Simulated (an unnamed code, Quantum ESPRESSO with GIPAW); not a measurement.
# Reading a 13C spectrum of K2CO3

A crystal of composition K2CO3 (one database entry, not always the ambient form) has the 13C spectrum and parameters below, calculated by GIPAW (PBE; shifts against TMS, scatter of the reference line 1 ppm; spans on the shift scale).

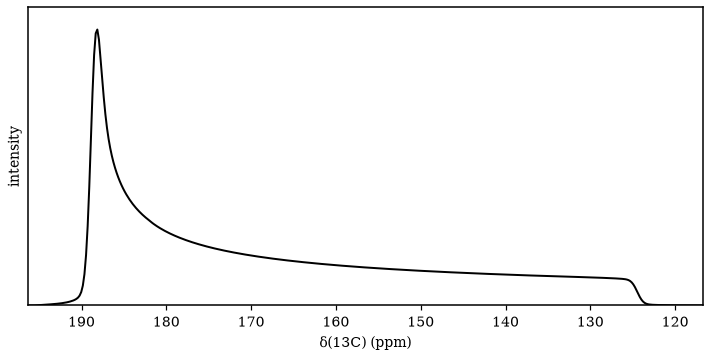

Simulated spectrum: 13C static powder, 16.4 T (175.6 MHz), lines broadened by 1.3 ppm; rigid lattice, with dipolar and J couplings left out. Most prominent maxima (ppm: height): 188.1: 1.00.

```csv
line,δ_iso (ppm),relative area,span (ppm),skew
A,167.2,1,64.1,1.00
```

Q: What surrounds each C site, and how symmetric is it?

A: skew ±1 point to an axis of order three or more.  The structure behind these values (space group P6_3/mmc; other structures could give like values):

```csv
line,surroundings,neighbours,bonds (Å),site symmetry
A,CO3,3,1.298,-6m2
```

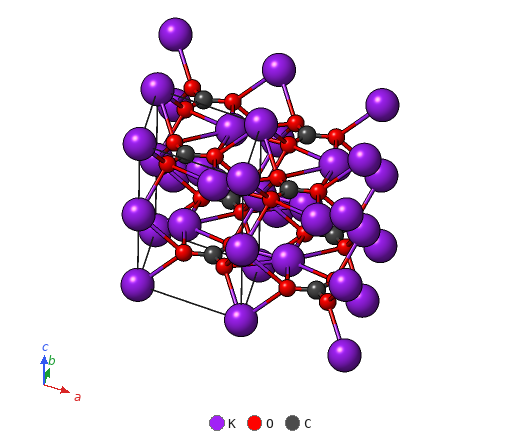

The structure (potassium purple, oxygen red, carbon dark grey). Bonds to atoms that aren't drawn are left out. 2×2×1 cells are drawn. Some periodic images of atoms are drawn too.

Measured cost of this study's runs, whether or not they are used above (PBE, K2CO3, 12 atoms, k-mesh 3×3×3, cutoff 55 Ry), all on 4 MPI ranks of Arm Neoverse N1, shared host:

| program | run | wall time |
| --- | --- | --- |
| Quantum ESPRESSO's pw.x | SCF | 3.5 min |
| Quantum ESPRESSO's gipaw.x | NMR shieldings | 17 min |

Each time is that of one step. Some steps read the files of earlier runs, which need not all be listed here.

[Banner, clock, file and message-heading lines were taken out of the pw.x and gipaw.x logs.]

[Logs are printed without paths, hosts, clocks, repeated set-up lines and the standing remarks that a program may print on its own settings, such as how far it seeks lower states.]

[Hosts, paths, dates, database ids (printed as entryN), source tags and the programs' standing remarks are cut or masked in the printed files.]

[This study's Quantum ESPRESSO runs used a patched development version (8.0dev).]
